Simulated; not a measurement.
# Light absorbed by a sheet of PtTe₂

A sheet of PtTe₂, a = 4.025 Å in the plane. Its cell was built from a single layer of PdTe₂, with all Pd replaced by Pt. The run used PBE, for independent particles, on a mesh of 15 × 15 × 1 k-points, with Gaussian lines of 0.25 eV full width. The curve is for a free sheet in a vacuum, with light falling on it at a right angle.

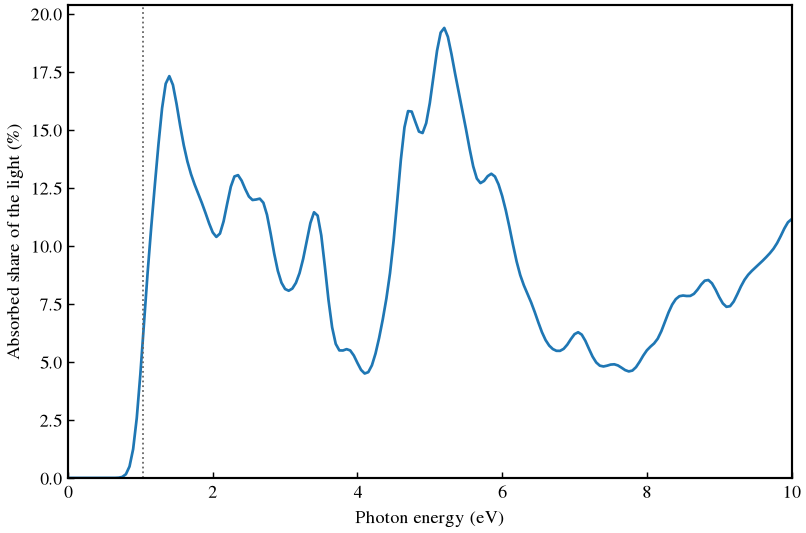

The dotted line marks the smallest vertical gap on the mesh, 1.03 eV. In the range drawn absorption is strongest at 5.2 eV, where the sheet takes up 19.4 % of the light. The first maximum lies at 1.4 eV with 17.3 %. At 2 eV it absorbs 10.6 %.

The attraction between electron and hole, which binds excitons especially strongly in sheets, is left out. Local fields are left out too. The smallest gap of all, 0.80 eV on the mesh, is indirect; the weak absorption that sets in there needs phonons and is missing here. Two errors of the gap work against each other: PBE as a rule makes it too small, and leaving out spin–orbit coupling, which is sizeable for Pt and Te, as a rule makes it too large.

Values given without a source come from calculations.

The run (SCF and optical response, PBE, Te2Pt, 3 atoms, k-mesh 8×8×1, cutoff 420 eV, dense mesh 15×15×1) took 24 s on 4 threads of Intel Xeon Platinum 8488C (Sapphire Rapids), shared host.
